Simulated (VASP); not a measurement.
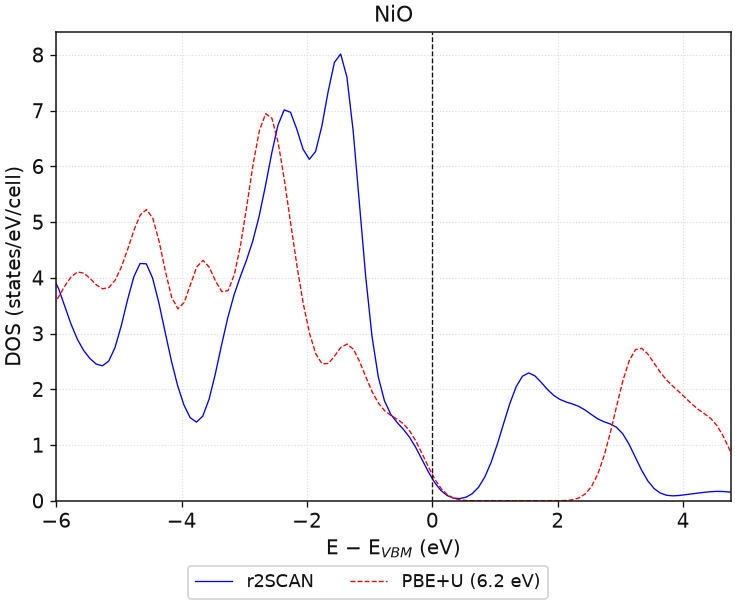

Total densities of states of NiO, space group Fm-3m (No. 225), 4 atoms in the cell (cubic a = 4.172 Å), by two methods on the same cell. The DOS curves are built from the levels of the k mesh with Gaussians 0.55 eV wide, which also blur the band edges; ripples of that width can come from the mesh. Each is counted from its own valence-band top.

Q: What changes from one method to the other?

A: r2SCAN gives a gap of 0.76 eV and PBE+U (6.2 eV) gives a gap of 2.64 eV.

Settings. r2SCAN: VASP PAW PBE potentials, release 64 (Ni, O), collinear spin, no spin-orbit coupling, 10×10×8 k mesh, 600 eV cutoff, Gaussian smearing of 0.03 eV (VASP 6.6.1). PBE+U (6.2 eV): Ni d U = 6.2 eV, VASP PAW PBE potentials, release 64 (Ni, O), collinear spin, no spin-orbit coupling, 10×10×8 k mesh, 600 eV cutoff, Gaussian smearing of 0.03 eV (VASP 6.6.1).

Gaps are the smallest over all k points computed. The magnetic state is the one that this start led to; another may lie lower. The cell holds more than one primitive cell, or nearly so, which folds the bands. PBE+U (6.2 eV): the run ends antiferromagnetic, with site moments up to 1.84 μB. r2SCAN: the run ends antiferromagnetic, with site moments up to 1.72 μB. r2SCAN: the PAW data sets were made with another functional. LDA, GGA and most meta-GGA functionals understate gaps.

Wall-clock times with 4 atoms in the input: PBE+U single point, 2.2 min on one MPI rank of Intel Xeon Platinum 8375C (Ice Lake); r2SCAN single point, 6.3 min on one MPI rank of Intel Xeon Platinum 8488C (Sapphire Rapids). Launch command: `mpirun -np 1 vasp_std > vasp.out`. The times give a sense of scale, and aren't a controlled comparison. The hosts were shared with other jobs.
